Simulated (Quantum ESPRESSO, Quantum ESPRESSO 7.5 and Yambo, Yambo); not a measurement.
## RbCl (Fm-3m): G0W0 with Yambo, start to end

How does a plane-wave GW calculation on RbCl (Fm-3m) run from the first input to the gap?

Method: PBE and many-body steps on it, plane waves, in Quantum ESPRESSO 7.5 and Yambo 5.3.0.

## 1. The structure

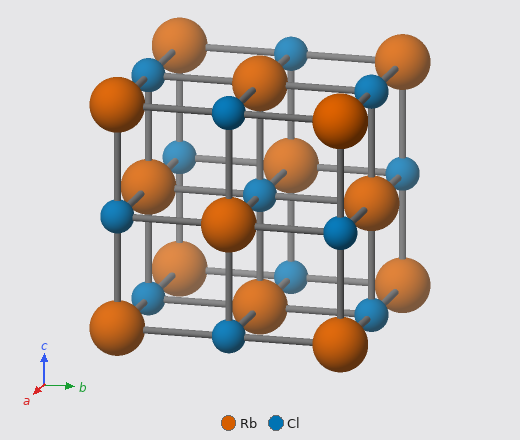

The cell as given, slightly off an axis (rubidium orange, chlorine blue). This picture shows the conventional cell, with its axes. Some periodic images of atoms are drawn too.

The cell and positions come from the Crystallography Open Database and are kept as given unless a step says otherwise.

## 2. Ground state

This step: Quantum ESPRESSO 7.5; DFT, PBE, plane waves, norm-conserving pseudopotentials.

The ground-state density comes first.

File pw.in:

```
&control
  calculation = 'scf'
  prefix = 'x'
  outdir = 'o'
  pseudo_dir = 'pseudo'
/
&system
  ibrav = 0
  nat = 2
  ntyp = 2
  ecutwfc = 50.0
  nbnd = 13
  force_symmorphic = .true.
/
&electrons
  conv_thr = 1e-10
  electron_maxstep = 80
  mixing_beta = 0.5
/
ATOMIC_SPECIES
  Rb 85.468 Rb.upf
  Cl 35.45 Cl.upf
CELL_PARAMETERS angstrom
  0.0000000000 3.2895000000 3.2895000000
  3.2895000000 0.0000000000 3.2895000000
  3.2895000000 3.2895000000 -0.0000000000
ATOMIC_POSITIONS crystal
  Rb 0.0000000000 0.0000000000 0.0000000000
  Cl 0.5000000000 0.5000000000 0.5000000000
K_POINTS automatic
  6 6 6 0 0 0
```

The run is started by

```console
OMP_NUM_THREADS=1 mpirun -n 4 pw.x -nk 4 -in pw.in > pw.out
```

The log of the run:

```text
Program PWSCF v.7.5 starts

     This program is part of the open-source Quantum ESPRESSO suite
     for quantum simulation of materials; please cite
         "P. Giannozzi et al., J. Phys.:Condens. Matter 21 395502 (2009);
         "P. Giannozzi et al., J. Phys.:Condens. Matter 29 465901 (2017);
         "P. Giannozzi et al., J. Chem. Phys. 152 154105 (2020);
     in publications or presentations arising from this work. More details at
     Message from routine setup:
     using ibrav=0 with symmetry is DISCOURAGED, use correct ibrav instead

     G-vector sticks info

     bravais-lattice index     =            0
     lattice parameter (alat)  =       8.7911  a.u.
     unit-cell volume          =     480.4147 (a.u.)^3
     number of atoms/cell      =            2
     number of atomic types    =            2
     number of electrons       =        16.00
     number of Kohn-Sham states=           13
     kinetic-energy cutoff     =      50.0000  Ry
     charge density cutoff     =     200.0000  Ry
     scf convergence threshold =      1.0E-10
     mixing beta               =       0.5000
     number of iterations used =            8  plain     mixing
     Exchange-correlation= PBE
                           (   1   4   3   4   0   0   0)

     celldm(1)=   8.791111  celldm(2)=   0.000000  celldm(3)=   0.000000
     celldm(4)=   0.000000  celldm(5)=   0.000000  celldm(6)=   0.000000

     crystal axes: (cart. coord. in units of alat)
               a(1) = (   0.000000   0.707107   0.707107 )
               a(2) = (   0.707107   0.000000   0.707107 )
               a(3) = (   0.707107   0.707107  -0.000000 )

     reciprocal axes: (cart. coord. in units 2 pi/alat)
               b(1) = ( -0.707107  0.707107  0.707107 )
               b(2) = (  0.707107 -0.707107  0.707107 )
               b(3) = (  0.707107  0.707107 -0.707107 )
     Pseudo is Norm-conserving + core correction, Zval =  9.0
     Generated using ONCVPSP code by D. R. Hamann
     Using radial grid of 2308 points,  6 beta functions with:
     Pseudo is Norm-conserving + core correction, Zval =  7.0
     Generated using ONCVPSP code by D. R. Hamann
     Using radial grid of 1028 points,  6 beta functions with:
     Rb                9.00    85.46800     Rb( 1.00)
     Cl                7.00    35.45000     Cl( 1.00)

     48 Sym. Ops., with inversion, found

   Cartesian axes

     site n.     atom                  positions (alat units)
         1        Rb     tau(   1) = (   0.0000000   0.0000000   0.0000000  )
         2        Cl     tau(   2) = (   0.7071068   0.7071068   0.7071068  )

     number of k points=    16
                       cart. coord. in units 2pi/alat
        k(    1) = (   0.0000000   0.0000000   0.0000000), wk =   0.0092593
        k(    2) = (   0.1178511   0.1178511  -0.1178511), wk =   0.0740741
        k(    3) = (   0.2357023   0.2357023  -0.2357023), wk =   0.0740741
        k(    4) = (  -0.3535534  -0.3535534   0.3535534), wk =   0.0370370
        k(    5) = (   0.2357023   0.0000000  -0.0000000), wk =   0.0555556
        k(    6) = (   0.3535534   0.1178511  -0.1178511), wk =   0.2222222
        k(    7) = (  -0.2357023  -0.4714045   0.4714045), wk =   0.2222222
        k(    8) = (  -0.1178511  -0.3535534   0.3535534), wk =   0.2222222
        k(    9) = (   0.0000000  -0.2357023   0.2357023), wk =   0.1111111
        k(   10) = (   0.4714045   0.0000000  -0.0000000), wk =   0.0555556
     [... 4 further rows ...]
        k(   15) = (  -0.1178511  -0.3535534   0.5892557), wk =   0.2222222
        k(   16) = (  -0.7071068   0.2357023   0.0000000), wk =   0.1111111

     Dense  grid:    22995 G-vectors     FFT dimensions: (  40,  40,  40)

     Initial potential from superposition of free atoms

     starting charge      15.9752, renormalised to      16.0000
     Starting wfcs are    9 randomized atomic wfcs +    4 random wfcs

     per-process dynamical memory:    20.5 Mb

     Self-consistent Calculation

     iteration #  1     ecut=    50.00 Ry     beta= 0.50

     Threshold (ethr) on eigenvalues was too large:
     Diagonalizing with lowered threshold

     total energy              =     -87.21609504 Ry
     estimated scf accuracy    <       0.08357746 Ry

     iteration #  2     ecut=    50.00 Ry     beta= 0.50

     total energy              =     -87.23528009 Ry
     estimated scf accuracy    <       0.00477331 Ry

     iteration #  3     ecut=    50.00 Ry     beta= 0.50

     total energy              =     -87.23612602 Ry
     estimated scf accuracy    <       0.00103481 Ry

     iteration #  4     ecut=    50.00 Ry     beta= 0.50

     total energy              =     -87.23621833 Ry
     estimated scf accuracy    <       0.00001940 Ry

     iteration #  5     ecut=    50.00 Ry     beta= 0.50

     total energy              =     -87.23622639 Ry
     estimated scf accuracy    <       0.00000308 Ry

     iteration #  6     ecut=    50.00 Ry     beta= 0.50

     total energy              =     -87.23622752 Ry
     estimated scf accuracy    <       0.00000032 Ry

     iteration #  7     ecut=    50.00 Ry     beta= 0.50

     total energy              =     -87.23622759 Ry
     estimated scf accuracy    <          1.4E-09 Ry

     iteration #  8     ecut=    50.00 Ry     beta= 0.50

     total energy              =     -87.23622760 Ry
     estimated scf accuracy    <          2.7E-09 Ry

     iteration #  9     ecut=    50.00 Ry     beta= 0.50

     End of self-consistent calculation

          k = 0.0000 0.0000 0.0000 (  2837 PWs)   bands (ev):

   -22.8688 -10.9397  -6.9125  -6.9125  -6.9125   1.0595   1.0595   1.0595
     6.0622   9.0467   9.0467   9.0467  10.0184

          k = 0.1179 0.1179-0.1179 (  2836 PWs)   bands (ev):

   -22.8649 -10.9556  -6.9156  -6.9156  -6.9057   0.8038   0.9702   0.9702
     6.6828   8.8772   9.3906   9.3906  10.4238

          k = 0.2357 0.2357-0.2357 (  2872 PWs)   bands (ev):

   -22.8569 -10.9871  -6.9217  -6.9217  -6.8925   0.3809   0.8016   0.8016
     8.0194   8.8736  10.3417  10.3417  11.4529

          k =-0.3536-0.3536 0.3536 (  2884 PWs)   bands (ev):

     [... further k-points ...]

     highest occupied, lowest unoccupied level (ev):     1.0595    6.0622

!    total energy              =     -87.23622760 Ry
     estimated scf accuracy    <          6.5E-11 Ry

     The total energy is the sum of the following terms:
     one-electron contribution =     -20.86954624 Ry
     hartree contribution      =      15.81904037 Ry
     xc contribution           =     -23.20016521 Ry
     ewald contribution        =     -58.98555651 Ry

     convergence has been achieved in   9 iterations

     XML data file, charge density, pseudopotentials, collected wavefunctions

=------------------------------------------------------------------------------=
   JOB DONE.
=------------------------------------------------------------------------------=
```

It took 4.1 s on 4 MPI ranks of Intel Xeon 6975P-C (Granite Rapids), shared host; peak memory 0.24 GiB; 15 s of CPU time.

Numbers from this step:

* total energy: -1186.9093 eV
* gap: 5.003 eV
* k of the valence top: 0, 0, 0
* k of the conduction bottom: 0, 0, 0
* least direct gap: 5.003 eV

The gap is direct, at Γ.

## 3. Bands along the symmetry lines

The cheap functional maps the bands first; the places of the edges decide which points the dearer methods must see.

File pw.in:

```
&control
  calculation = 'bands'
  prefix = 'x'
  outdir = 'o'
  pseudo_dir = 'pseudo'
/
&system
  ibrav = 0
  nat = 2
  ntyp = 2
  ecutwfc = 50.0
  nbnd = 14
  force_symmorphic = .true.
/
&electrons
  conv_thr = 1e-9
  electron_maxstep = 80
  diago_full_acc = .true.
  diago_thr_init = 5e-6
/
ATOMIC_SPECIES
  Rb 85.468 Rb.upf
  Cl 35.45 Cl.upf
CELL_PARAMETERS angstrom
  0.0000000000 3.2895000000 3.2895000000
  3.2895000000 0.0000000000 3.2895000000
  3.2895000000 3.2895000000 -0.0000000000
ATOMIC_POSITIONS crystal
  Rb 0.0000000000 0.0000000000 0.0000000000
  Cl 0.5000000000 0.5000000000 0.5000000000
K_POINTS crystal
  50
  0.00000000 0.00000000 0.00000000 1
  0.06250000 0.00000000 0.06250000 1
  0.12500000 0.00000000 0.12500000 1
  0.18750000 0.00000000 0.18750000 1
  0.25000000 0.00000000 0.25000000 1
  0.31250000 0.00000000 0.31250000 1
  0.37500000 0.00000000 0.37500000 1
  0.43750000 0.00000000 0.43750000 1
  0.50000000 0.00000000 0.50000000 1
  0.51562500 0.03125000 0.51562500 1
  0.53125000 0.06250000 0.53125000 1
  0.54687500 0.09375000 0.54687500 1
  0.56250000 0.12500000 0.56250000 1
  0.57812500 0.15625000 0.57812500 1
  0.59375000 0.18750000 0.59375000 1
  0.60937500 0.21875000 0.60937500 1
  0.62500000 0.25000000 0.62500000 1
  0.37500000 0.37500000 0.75000000 1
  0.32812500 0.32812500 0.65625000 1
  0.28125000 0.28125000 0.56250000 1
  0.23437500 0.23437500 0.46875000 1
  0.18750000 0.18750000 0.37500000 1
  0.14062500 0.14062500 0.28125000 1
  0.09375000 0.09375000 0.18750000 1
  0.04687500 0.04687500 0.09375000 1
  0.00000000 0.00000000 0.00000000 1
  0.06250000 0.06250000 0.06250000 1
  0.12500000 0.12500000 0.12500000 1
  0.18750000 0.18750000 0.18750000 1
  0.25000000 0.25000000 0.25000000 1
  0.31250000 0.31250000 0.31250000 1
  0.37500000 0.37500000 0.37500000 1
  0.43750000 0.43750000 0.43750000 1
  0.50000000 0.50000000 0.50000000 1
  0.50000000 0.46875000 0.53125000 1
  0.50000000 0.43750000 0.56250000 1
  0.50000000 0.40625000 0.59375000 1
  0.50000000 0.37500000 0.62500000 1
  0.50000000 0.34375000 0.65625000 1
  0.50000000 0.31250000 0.68750000 1
  0.50000000 0.28125000 0.71875000 1
  0.50000000 0.25000000 0.75000000 1
  0.50000000 0.21875000 0.71875000 1
  0.50000000 0.18750000 0.68750000 1
  0.50000000 0.15625000 0.65625000 1
  0.50000000 0.12500000 0.62500000 1
  0.50000000 0.09375000 0.59375000 1
  0.50000000 0.06250000 0.56250000 1
  0.50000000 0.03125000 0.53125000 1
  0.50000000 0.00000000 0.50000000 1
```

The log of the run:

```text
[banner, memory and clock lines left out]
Program PWSCF v.7.5 starts

     Atomic positions and unit cell read from directory:
     o/x.save/

     Message from routine setup:
     using ibrav=0 with symmetry is DISCOURAGED, use correct ibrav instead

     G-vector sticks info

     bravais-lattice index     =            0
     lattice parameter (alat)  =       8.7911  a.u.
     unit-cell volume          =     480.4147 (a.u.)^3
     number of atoms/cell      =            2
     number of atomic types    =            2
     number of electrons       =        16.00
     number of Kohn-Sham states=           14
     kinetic-energy cutoff     =      50.0000  Ry
     charge density cutoff     =     200.0000  Ry
     Exchange-correlation= PBE
                           (   1   4   3   4   0   0   0)

     celldm(1)=   8.791111  celldm(2)=   0.000000  celldm(3)=   0.000000
     celldm(4)=   0.000000  celldm(5)=   0.000000  celldm(6)=   0.000000

     crystal axes: (cart. coord. in units of alat)
               a(1) = (   0.000000   0.707107   0.707107 )
               a(2) = (   0.707107   0.000000   0.707107 )
               a(3) = (   0.707107   0.707107  -0.000000 )

     reciprocal axes: (cart. coord. in units 2 pi/alat)
               b(1) = ( -0.707107  0.707107  0.707107 )
               b(2) = (  0.707107 -0.707107  0.707107 )
               b(3) = (  0.707107  0.707107 -0.707107 )
     Pseudo is Norm-conserving + core correction, Zval =  9.0
     Generated using ONCVPSP code by D. R. Hamann
     Using radial grid of 2308 points,  6 beta functions with:
     Pseudo is Norm-conserving + core correction, Zval =  7.0
     Generated using ONCVPSP code by D. R. Hamann
     Using radial grid of 1028 points,  6 beta functions with:
     Rb                9.00    85.46800     Rb( 1.00)
     Cl                7.00    35.45000     Cl( 1.00)

     48 Sym. Ops., with inversion, found

   Cartesian axes

     site n.     atom                  positions (alat units)
         1        Rb     tau(   1) = (   0.0000000   0.0000000   0.0000000  )
         2        Cl     tau(   2) = (   0.7071068   0.7071068   0.7071068  )

     number of k points=    50
                       cart. coord. in units 2pi/alat
        k(    1) = (   0.0000000   0.0000000   0.0000000), wk =   0.0400000
        k(    2) = (   0.0000000   0.0883883   0.0000000), wk =   0.0400000
        k(    3) = (   0.0000000   0.1767767   0.0000000), wk =   0.0400000
[...]
[... 38 further rows ...]
        k(   49) = (   0.0441942   0.7071068   0.0000000), wk =   0.0400000
        k(   50) = (   0.0000000   0.7071068   0.0000000), wk =   0.0400000

     Dense  grid:    22995 G-vectors     FFT dimensions: (  40,  40,  40)

     The potential is recalculated from file :
     o/x.save/charge-density

     Starting wfcs are    9 randomized atomic wfcs +    5 random wfcs

     Band Structure Calculation

     End of band structure calculation

          k = 0.0000 0.0000 0.0000 (  2837 PWs)   bands (ev):

   -22.8688 -10.9398  -6.9124  -6.9124  -6.9124   1.0594   1.0594   1.0594
     6.0622   9.0467   9.0467   9.0467  10.0184  10.0184

          k = 0.0000 0.0884 0.0000 (  2822 PWs)   bands (ev):

   -22.8680 -10.9429  -6.9162  -6.9162  -6.9054   0.9838   1.0528   1.0528
     6.1848   8.9286   9.1488   9.1488  10.0511  10.1417

          k = 0.0000 0.1768 0.0000 (  2834 PWs)   bands (ev):

   -22.8657 -10.9495  -6.9271  -6.9271  -6.8924   0.8072   1.0352   1.0352
     6.5064   8.6380   9.4489   9.4489  10.1468  10.4874

          k =-0.0000 0.2652 0.0000 (  2858 PWs)   bands (ev):

[...]
k = 0.0000 0.4419-0.0000 (  2866 PWs)   bands (ev):

[...]
k =-0.0000 0.5303 0.0000 (  2870 PWs)   bands (ev):

[...]
k = 0.0000 0.6187-0.0000 (  2866 PWs)   bands (ev):

[...]
k = 0.4640 0.4640-0.0000 (  2878 PWs)   bands (ev):

[...]
k = 0.3315 0.3315-0.0000 (  2862 PWs)   bands (ev):

[...]
k = 0.3094 0.7071-0.0000 (  2860 PWs)   bands (ev):

[...]
k = 0.2210 0.7071-0.0000 (  2868 PWs)   bands (ev):

[...]
k = 0.1768 0.7071-0.0000 (  2874 PWs)   bands (ev):

[...]
k = 0.0442 0.7071 0.0000 (  2884 PWs)   bands (ev):

   -22.8484 -10.8933  -7.1685  -7.0150  -7.0092   0.7411   0.9447   0.9549
     7.2917   9.1605  10.7217  11.1302  11.4117  12.8128

          k = 0.0000 0.7071 0.0000 (  2874 PWs)   bands (ev):

   -22.8484 -10.8921  -7.1700  -7.0135  -7.0135   0.7400   0.9582   0.9582
     7.2658   9.1266  10.7767  11.1044  11.4346  12.7855

     XML data file, pseudopotentials, collected wavefunctions
```

It took 4 s on 4 MPI ranks; peak memory 0.22 GiB.

Numbers from this step:

```
gap                        : 5.003 eV
k of the valence top       : 0, 0, 0
k of the conduction bottom : 0, 0, 0
least direct gap           : 5.003 eV
```

The gap is 5.003 eV, as in the run before at this level.

Electronic bands along the path, in eV, zero at the top of the highest filled band; v1 is the highest filled band, c1 the lowest empty one:

| point | v4 | v3 | v2 | v1 | c1 | c2 | c3 | c4 |
| --- | --- | --- | --- | --- | --- | --- | --- | --- |
| Γ | -7.97 | 0.00 | 0.00 | 0.00 | 5.00 | 7.99 | 7.99 | 7.99 |
| X | -8.07 | -0.32 | -0.10 | -0.10 | 6.21 | 8.07 | 9.72 | 10.04 |
| U | -8.03 | -0.40 | -0.28 | -0.22 | 6.95 | 8.71 | 9.06 | 9.75 |
| jump to K | -8.03 | -0.40 | -0.28 | -0.22 | 6.95 | 8.71 | 9.06 | 9.75 |
| Γ | -7.97 | 0.00 | 0.00 | 0.00 | 5.00 | 7.99 | 7.99 | 7.99 |
| L | -7.95 | -0.86 | -0.34 | -0.34 | 7.75 | 7.98 | 10.16 | 10.16 |
| W | -7.96 | -0.44 | -0.24 | -0.24 | 7.67 | 7.67 | 9.34 | 9.37 |
| X | -8.07 | -0.32 | -0.10 | -0.10 | 6.21 | 8.07 | 9.72 | 10.04 |

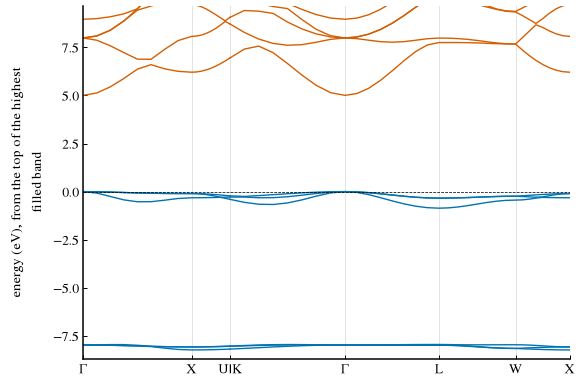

Electronic bands along the path; lines of filled and empty bands in two colours.

(Continued in part 2 of 2.)

[Paths, hosts, dates, memory and timing lines, banners, echoed tables and standing remarks are left out of the program output.]

[Logs are printed without paths, hosts, clocks, repeated set-up lines and the standing remarks that a program may print on its own settings, such as how far it seeks lower states.]

[Runs of the session that timed out or met a known fault of the program may be left out.]

[Hosts, paths, dates, database ids (printed as entryN), source tags and the programs' standing remarks are cut or masked in the printed files.]
